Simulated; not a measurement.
# Neighbours in AlCuCl₄, shell by shell

AlCuCl₄, tetragonal, space group P4̄2c (No. 112); a = 5.414 Å and c = 9.878 Å. This is the relaxed structure, by PBEsol.

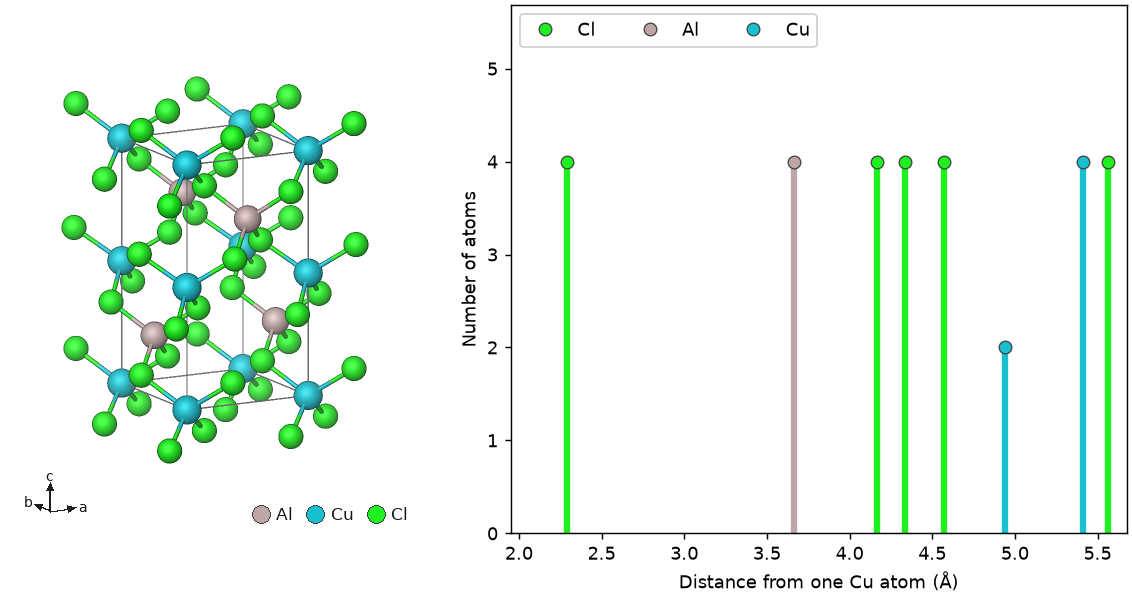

Counting outward from one Cu, the atoms come in shells: 4 Cl at 2.29 Å, 4 Al at 3.66 Å, 4 Cl at 4.17 Å and 4 Cl at 4.34 Å. These are the distances at which a pair distribution function of the crystal peaks. The nearest other Cu atoms lie 4.94 Å away, 2.15 times as far as the first shell.

| distance (Å) | element | atoms |
| --- | --- | --- |
| 2.294 | Cl | 4 |
| 3.664 | Al | 4 |
| 4.167 | Cl | 4 |
| 4.338 | Cl | 4 |
| 4.571 | Cl | 4 |
| 4.939 | Cu | 2 |
| 5.414 | Cu | 4 |
| 5.560 | Cl | 4 |

The structure is taken as given: this run doesn't tell whether it is the form that the compound takes at room conditions.

The run (cell relaxation, PBEsol, AlCuCl4, 12 atoms, k-mesh 5×5×3, cutoff 420 eV) took 2.1 min on 1 thread of Arm Neoverse N1, shared host.
